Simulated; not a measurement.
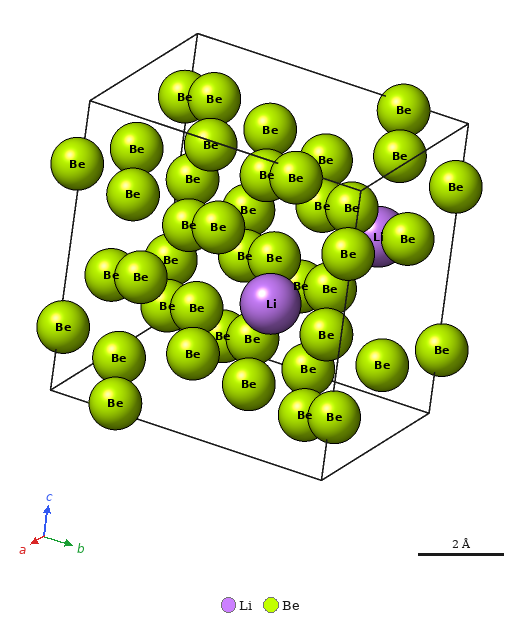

The input geometry (spheres-only view of the cell of the calculation, seen slightly off an axis).

# Geometry relaxation, with input and output: LiBe₃₀ (part 1 of 3)

The run: geometry relaxation of LiBe₃₀ (defect cell, 31 atoms in the cell). Method and program: DFT PBE, scalar-relativistic, plane waves, PAW, no spin polarisation.

The structure derives from a Materials Project entry. It belongs to a series of runs on one base structure; here: Li after trading places with the vacancy, charge +0, atoms relaxed.

The input:
```yaml
crystal:
  lattice:
    - [-5.6631533473, -1.9617738657, 3.5608738295]
    - [5.6631533473, 1.9617738657, 3.5608738295]
    - [-1.1326306695, 5.8853215972, -3.5608738295]
  atoms:
    - { symbol: Li, position: [0.0416666667, 0.75, 0.5416666667] }
    - { symbol: Be, position: [0.9583333333, 0.5, 0.7083333333] }
    - { symbol: Be, position: [0.2083333333, 0.625, 0.0833333333] }
    - { symbol: Be, position: [0.4583333333, 0.5, 0.2083333333] }
    - { symbol: Be, position: [0.9583333333, 0.0, 0.2083333333] }
    - { symbol: Be, position: [0.7083333333, 0.625, 0.5833333333] }
    - { symbol: Be, position: [0.2083333333, 0.125, 0.5833333333] }
    - { symbol: Be, position: [0.9583333333, 0.75, 0.9583333333] }
    - { symbol: Be, position: [0.4583333333, 0.75, 0.4583333333] }
    - { symbol: Be, position: [0.9583333333, 0.25, 0.4583333333] }
    - { symbol: Be, position: [0.7083333333, 0.875, 0.8333333333] }
    - { symbol: Be, position: [0.2083333333, 0.375, 0.8333333333] }
    - { symbol: Be, position: [0.7083333333, 0.375, 0.3333333333] }
    - { symbol: Be, position: [0.4583333333, 0.0, 0.7083333333] }
    - { symbol: Be, position: [0.7083333333, 0.125, 0.0833333333] }
    - { symbol: Be, position: [0.4583333333, 0.25, 0.9583333333] }
    - { symbol: Be, position: [0.7916666667, 0.625, 0.1666666667] }
    - { symbol: Be, position: [0.5416666667, 0.25, 0.5416666667] }
    - { symbol: Be, position: [0.7916666667, 0.375, 0.9166666667] }
    - { symbol: Be, position: [0.0416666667, 0.25, 0.0416666667] }
    - { symbol: Be, position: [0.5416666667, 0.75, 0.0416666667] }
    - { symbol: Be, position: [0.2916666667, 0.375, 0.4166666667] }
    - { symbol: Be, position: [0.7916666667, 0.875, 0.4166666667] }
    - { symbol: Be, position: [0.5416666667, 0.5, 0.7916666667] }
    - { symbol: Be, position: [0.0416666667, 0.5, 0.2916666667] }
    - { symbol: Be, position: [0.5416666667, 0.0, 0.2916666667] }
    - { symbol: Be, position: [0.2916666667, 0.625, 0.6666666667] }
    - { symbol: Be, position: [0.7916666667, 0.125, 0.6666666667] }
    - { symbol: Be, position: [0.2916666667, 0.125, 0.1666666667] }
    - { symbol: Be, position: [0.2916666667, 0.875, 0.9166666667] }
    - { symbol: Be, position: [0.0416666667, 0.0, 0.7916666667] }
basis:
  ecutwfc: 420
  xc_grid: 2
kpoints:
  mp_grid: { grid: [4, 4, 4], shift: [0.5, 0.5, 0.5] }
hamiltonian:
  xc: pbe
scf:
  occupations: { method: gaussian, width: 0.1 }
output:
  forces: true
  stress: false
  eigenvalues: true
  write_density: true
  write_potential: true
  elf: true
  volumetric_format: npy
relax:
  adjacent_minimum: "off"
  f_tol: 0.02
  max_steps: 60
```

Machine: 4 threads of Arm Neoverse V1, 24 GiB of memory available, shared host.

Run as:
```bash
dft run input.yaml --threads 4 --pin off --max-ram 8192MiB --backend cpu --events-out ev --progress --plain --runs-dir out
```

Log:
```
Engine: dft, aarch64-unknown-linux-gnu
Pseudopotentials: kind: paw
Pseudopotential: Li, paw, valence charge 3, recommended cutoff 420 eV (normal), Li.paw
Pseudopotential: Be, paw, valence charge 2, recommended cutoff 420 eV (normal), Be.paw
Functional definition: PBE
  parameter kappa = 0.804
  parameter beta = 0.06672455060314922
  exchange = pbe_x(kappa = kappa, mu = beta*pi^2/3)
  correlation = pbe_c(beta = beta)
Crystal: 31 atoms, lattice volume = 253.188 Å³
Basis set: ecut = 420 eV, 4977 PW (Γ), exchange–correlation on 96×96×96 points (8 copies of the dense FFT grid, shifted against one another)
Bands: 63, of which v1, the nominal top of the filled ones, is band 32 counted from 1 (31 counted from 0)
Symmetry: 1 space group operations
Space group: P1 (ITA 1), of the structure as read, at distance tolerance 6.3e-5 Å
k-points: 32 of 64 (time reversal used)
Non-local potential: Li, projectors of the file, l = 0: 3, l = 1: 2, l = 2: 1
Non-local potential: Be, projectors of the file, l = 0: 2, l = 1: 2, l = 2: 1
PAW form: soft (Blöchl's): semilocal exchange-correlation on the pseudo side does not see the compensation charge
PAW one-centre angular grid: Li, 110 points (default); XC on 64 Gauss nodes
PAW one-centre angular grid: Be, 110 points (default); XC on 64 Gauss nodes
Initial density: superposition of atomic densities (neutral atoms: chi_scale 0, normalization atom), corrected by the library's trained network
Initial wavefunctions: pseudopotential atomic-orbital guess
Functional: x = pbe(κ = 0.804, μ = 0.2195149727645171), c = pbe(β = 0.06672455060314922)
SCF iter   1: F=—  HF=-2985.738859 eV  |F-HF|=—  |Δ(HF+E_count)|=         —  Δρ=2.45e-3  dr2=4.33e-2  ethr=1.77e-3  ⟨swp⟩=7.4  Hψ=12159  notcnv=0  defer=368
preconditioner: auto → Kerker (q_TF=auto, 2.164 Å⁻¹)  [metal: Δε(μ)=0.021 eV  Ē_g=9.210 eV  σ=0.100 eV  W_gap=0.12  n_scr=46 (ndim 8)  ℏωp=18.2 eV  f_vac=0.000  D(μ)=4.25/eV (n_scr^D=16)]
SCF iter   2: F=—  HF=-2985.735231 eV  |F-HF|=—  |Δ(HF+E_count)|=   3.63e-3  Δρ=1.43e-3  dr2=1.40e-2  ethr=6.88e-5  ⟨swp⟩=1.3  Hψ=2407  notcnv=0  defer=412
SCF iter   3: F=—  HF=-2985.731983 eV  |F-HF|=—  |Δ(HF+E_count)|=   3.25e-3  Δρ=1.44e-4  dr2=8.99e-5  ethr=2.22e-5  ⟨swp⟩=2.3  Hψ=1899  notcnv=0  defer=412
SCF iter   4: F=—  HF=-2985.732338 eV  |F-HF|=—  |Δ(HF+E_count)|=   3.55e-4  Δρ=3.18e-5  dr2=4.72e-6  ethr=1.59e-8  ⟨swp⟩=18.1  Hψ=18115  notcnv=0
iter 5 did not close the SCF: its close was put off for the readings that it lacked (scf_convergence_deferred on its scf_iter line)
SCF iter   5: F=-2985.732337 eV  HF=-2985.732337 eV  |F-HF|=1.56e-8  |Δ(HF+E_count)|=   7.77e-7  Δρ=7.96e-6  dr2=2.68e-7  ethr=7.50e-9  ⟨swp⟩=2.8  Hψ=2263  notcnv=0
SCF iter   6: F=-2985.732337 eV  HF=-2985.732337 eV  |F-HF|=2.08e-9  |Δ(HF+E_count)|=   2.61e-8  Δρ=1.64e-6  dr2=1.44e-8  ethr=4.25e-10  ⟨swp⟩=7.0  Hψ=9823  notcnv=0
SCF 1 converged in 6 iterations: F = -2985.732337 eV  dr2 = 1.44e-8
  greatest PAW one-centre occupation: 1.000 electrons in one spin orbital (limit 2), on the Li atom at site 0 (counted from 0), in its partial waves of l = 0
relax step   1: F+E_penalty+E_count = -2985.73233677 eV  Δ(F+E_penalty+E_count) = +0.000e0 eV  max|allowed force component| = 4.851e-1 eV/Å  Δτ_max = 0.0000 Å  (6 SCF iters, dr2 threshold 1.00e-5 eV, accepted)
Initial density: handed on by an earlier stage of this run
Initial wavefunctions: those handed on with the density
iter 1 solved again at ethr=1.55e-4 eV; its pass at ethr=3.10e-3 eV (dr2=9.79e-2 eV) is discarded
SCF iter   1: F=—  HF=-2985.907175 eV  |F-HF|=—  |Δ(HF+E_count)|=         —  Δρ=3.07e-3  dr2=9.40e-2  ethr=1.55e-4  ⟨swp⟩=1.0  Hψ=5973  notcnv=0  defer=748
preconditioner: auto → Kerker (q_TF=auto, 2.164 Å⁻¹)  [metal: Δε(μ)=0.029 eV  Ē_g=9.224 eV  σ=0.100 eV  W_gap=0.16  n_scr=46 (ndim 8)  ℏωp=18.2 eV  f_vac=0.000  D(μ)=3.99/eV (n_scr^D=16)]
SCF iter   2: F=—  HF=-2985.891407 eV  |F-HF|=—  |Δ(HF+E_count)|=   1.58e-2  Δρ=1.77e-3  dr2=3.09e-2  ethr=1.49e-4  ⟨swp⟩=1.0  Hψ=1284  notcnv=0  defer=748
SCF iter   3: F=—  HF=-2985.883323 eV  |F-HF|=—  |Δ(HF+E_count)|=   8.08e-3  Δρ=1.60e-4  dr2=1.37e-4  ethr=4.91e-5  ⟨swp⟩=2.0  Hψ=1849  notcnv=0  defer=748
SCF iter   4: F=—  HF=-2985.883597 eV  |F-HF|=—  |Δ(HF+E_count)|=   2.73e-4  Δρ=3.78e-5  dr2=6.15e-6  ethr=2.18e-7  ⟨swp⟩=2.1  Hψ=2465  notcnv=0  defer=748
SCF iter   5: F=-2985.883595 eV  HF=-2985.883595 eV  |F-HF|=3.25e-8  |Δ(HF+E_count)|=   1.34e-6  Δρ=5.16e-6  dr2=8.65e-8  ethr=9.77e-9  ⟨swp⟩=15.8  Hψ=15752  notcnv=0
SCF 2 converged in 5 iterations: F = -2985.883595 eV  dr2 = 8.65e-8
relax step   2: F+E_penalty+E_count = -2985.88359534 eV  Δ(F+E_penalty+E_count) = -1.513e-1 eV  max|allowed force component| = 2.419e-1 eV/Å  Δτ_max = 0.0470 Å  (5 SCF iters, dr2 threshold 1.47e-5 eV, accepted)
iter 1 solved again at ethr=3.37e-4 eV; its pass at ethr=3.10e-3 eV (dr2=2.12e-1 eV) is discarded
SCF iter   1: F=—  HF=-2986.002578 eV  |F-HF|=—  |Δ(HF+E_count)|=         —  Δρ=5.44e-3  dr2=2.14e-1  ethr=3.37e-4  ⟨swp⟩=1.0  Hψ=8016  notcnv=0  defer=748
preconditioner: auto → Kerker (q_TF=auto, 2.164 Å⁻¹)  [metal: Δε(μ)=0.038 eV  Ē_g=9.223 eV  σ=0.100 eV  W_gap=0.21  n_scr=46 (ndim 8)  ℏωp=18.2 eV  f_vac=0.000  D(μ)=3.15/eV (n_scr^D=14)]
SCF iter   2: F=—  HF=-2985.961604 eV  |F-HF|=—  |Δ(HF+E_count)|=   4.10e-2  Δρ=3.16e-3  dr2=7.08e-2  ethr=3.37e-4  ⟨swp⟩=1.0  Hψ=1280  notcnv=0  defer=748
SCF iter   3: F=—  HF=-2985.940593 eV  |F-HF|=—  |Δ(HF+E_count)|=   2.10e-2  Δρ=2.73e-4  dr2=3.27e-4  ethr=1.12e-4  ⟨swp⟩=2.1  Hψ=1947  notcnv=0  defer=748
SCF iter   4: F=—  HF=-2985.940653 eV  |F-HF|=—  |Δ(HF+E_count)|=   6.01e-5  Δρ=5.46e-5  dr2=1.24e-5  ethr=5.19e-7  ⟨swp⟩=2.2  Hψ=2752  notcnv=0  defer=748
SCF iter   5: F=-2985.940650 eV  HF=-2985.940651 eV  |F-HF|=1.27e-7  |Δ(HF+E_count)|=   2.42e-6  Δρ=9.84e-6  dr2=3.83e-7  ethr=5.80e-9  ⟨swp⟩=15.5  Hψ=14907  notcnv=0
SCF 3 converged in 5 iterations: F = -2985.940650 eV  dr2 = 3.83e-7
relax step   3: F+E_penalty+E_count = -2985.94065048 eV  Δ(F+E_penalty+E_count) = -5.706e-2 eV  max|allowed force component| = 1.394e-1 eV/Å  Δτ_max = 0.1559 Å  (5 SCF iters, dr2 threshold 3.66e-6 eV, accepted)
SCF iter   1: F=—  HF=-2985.964311 eV  |F-HF|=—  |Δ(HF+E_count)|=         —  Δρ=2.51e-3  dr2=4.02e-2  ethr=6.49e-4  ⟨swp⟩=3.0  Hψ=4024  notcnv=0  defer=757
preconditioner: auto → Kerker (q_TF=auto, 2.164 Å⁻¹)  [metal: Δε(μ)=0.025 eV  Ē_g=9.228 eV  σ=0.100 eV  W_gap=0.14  n_scr=46 (ndim 8)  ℏωp=18.2 eV  f_vac=0.000  D(μ)=4.03/eV (n_scr^D=16)]
SCF iter   2: F=—  HF=-2985.955317 eV  |F-HF|=—  |Δ(HF+E_count)|=   8.99e-3  Δρ=1.48e-3  dr2=1.31e-2  ethr=6.38e-5  ⟨swp⟩=1.0  Hψ=2340  notcnv=0  defer=753
SCF iter   3: F=—  HF=-2985.951175 eV  |F-HF|=—  |Δ(HF+E_count)|=   4.14e-3  Δρ=1.09e-4  dr2=5.48e-5  ethr=2.09e-5  ⟨swp⟩=2.4  Hψ=2026  notcnv=0  defer=753
SCF iter   4: F=—  HF=-2985.951309 eV  |F-HF|=—  |Δ(HF+E_count)|=   1.34e-4  Δρ=3.16e-5  dr2=3.85e-6  ethr=7.67e-9  ⟨swp⟩=16.7  Hψ=18222  notcnv=0
SCF iter   5: F=-2985.951309 eV  HF=-2985.951309 eV  |F-HF|=2.92e-8  |Δ(HF+E_count)|=   6.33e-7  Δρ=5.56e-6  dr2=1.40e-7  ethr=6.12e-9  ⟨swp⟩=6.3  Hψ=9624  notcnv=0
SCF 4 converged in 5 iterations: F = -2985.951309 eV  dr2 = 1.40e-7
relax step   4: F+E_penalty+E_count = -2985.95130865 eV  Δ(F+E_penalty+E_count) = -1.066e-2 eV  max|allowed force component| = 7.249e-2 eV/Å  Δτ_max = 0.0518 Å  (5 SCF iters, dr2 threshold 4.83e-6 eV, accepted)
SCF iter   1: F=—  HF=-2985.957041 eV  |F-HF|=—  |Δ(HF+E_count)|=         —  Δρ=8.74e-4  dr2=4.72e-3  ethr=8.25e-5  ⟨swp⟩=2.0  Hψ=3823  notcnv=0  defer=753
preconditioner: auto → Kerker (q_TF=auto, 2.164 Å⁻¹)  [metal: Δε(μ)=0.011 eV  Ē_g=9.221 eV  σ=0.100 eV  W_gap=0.06  n_scr=46 (ndim 8)  ℏωp=18.2 eV  f_vac=0.000  D(μ)=3.76/eV (n_scr^D=16)]
SCF iter   2: F=—  HF=-2985.956109 eV  |F-HF|=—  |Δ(HF+E_count)|=   9.32e-4  Δρ=5.15e-4  dr2=1.58e-3  ethr=7.49e-6  ⟨swp⟩=1.0  Hψ=2336  notcnv=0  defer=753
SCF iter   3: F=—  HF=-2985.955624 eV  |F-HF|=—  |Δ(HF+E_count)|=   4.85e-4  Δρ=3.63e-5  dr2=4.40e-6  ethr=2.50e-6  ⟨swp⟩=2.3  Hψ=2013  notcnv=0  defer=753
SCF iter   4: F=—  HF=-2985.955778 eV  |F-HF|=—  |Δ(HF+E_count)|=   1.54e-4  Δρ=6.94e-6  dr2=1.86e-7  ethr=2.26e-9  ⟨swp⟩=14.9  Hψ=14672  notcnv=0
SCF iter   5: F=-2985.955778 eV  HF=-2985.955778 eV  |F-HF|=2.73e-9  |Δ(HF+E_count)|=   2.45e-8  Δρ=1.57e-6  dr2=1.23e-8  ethr=2.96e-10  ⟨swp⟩=5.9  Hψ=8497  notcnv=0
SCF 5 converged in 5 iterations: F = -2985.955778 eV  dr2 = 1.23e-8
relax step   5: F+E_penalty+E_count = -2985.95577761 eV  Δ(F+E_penalty+E_count) = -4.469e-3 eV  max|allowed force component| = 1.923e-2 eV/Å  Δτ_max = 0.0157 Å  (5 SCF iters, dr2 threshold 1.42e-6 eV, accepted)
iter 1 solved again at ethr=2.05e-11 eV; its pass at ethr=3.10e-3 eV (dr2=1.29e-8 eV) is discarded
SCF iter   1: F=—  HF=-2985.955592 eV  |F-HF|=—  |Δ(HF+E_count)|=         —  Δρ=1.75e-6  dr2=1.30e-8  ethr=2.05e-11  ⟨swp⟩=1.0  Hψ=4928  notcnv=0
preconditioner: auto → Kerker (q_TF=auto, 2.164 Å⁻¹)  [metal: Δε(μ)=0.010 eV  Ē_g=9.220 eV  σ=0.100 eV  W_gap=0.06  n_scr=46 (ndim 8)  ℏωp=18.2 eV  f_vac=0.000  D(μ)=3.81/eV (n_scr^D=16)]
SCF iter   2: F=—  HF=-2985.955778 eV  |F-HF|=—  |Δ(HF+E_count)|=   1.86e-4  Δρ=1.16e-6  dr2=6.71e-9  ethr=2.05e-11  ⟨swp⟩=7.0  Hψ=7987  notcnv=0
SCF iter   3: F=-2985.955778 eV  HF=-2985.955778 eV  |F-HF|=1.93e-10  |Δ(HF+E_count)|=  8.37e-11  Δρ=4.79e-7  dr2=1.17e-9  ethr=1.07e-11  ⟨swp⟩=5.0  Hψ=7371  notcnv=0
SCF 6 converged in 3 iterations: F = -2985.955778 eV  dr2 = 1.17e-9
relax step   6: F+E_penalty+E_count = -2985.95577761 eV  Δ(F+E_penalty+E_count) = -2.246e-9 eV  max|allowed force component| = 1.925e-2 eV/Å  Δτ_max = 0.0000 Å  (3 SCF iters, accepted)
```

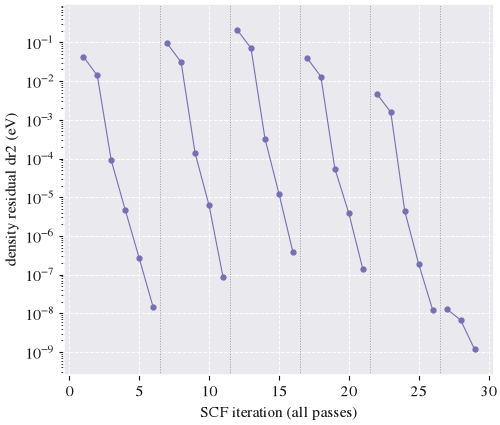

Convergence of the self-consistent field: density residual dr2 against the SCF iteration. The dotted lines part the SCF passes of the relaxation: geometry steps, rejected trials and re-solves on a re-selected basis. The 6 passes take 3 to 6 iterations each, 29 in all.

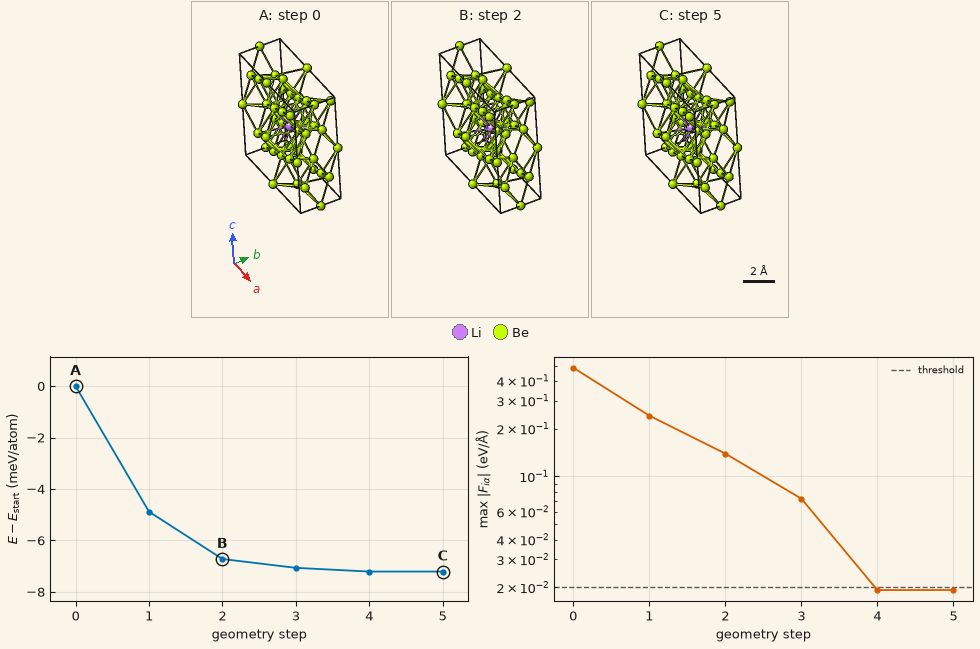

Frames of the relaxation (ball-and-stick view of the cell of the calculation (origin shifted), seen slightly off an axis) above the curves, on which the letters mark them (the first geometry is step 0 here and step 1 in the log).

The PBE relaxation behind this (31 atoms in its input) took 1.9 min (wall time) on 4 threads of Arm Neoverse V1. The machine was shared, so the time is rough. The program was a development build.
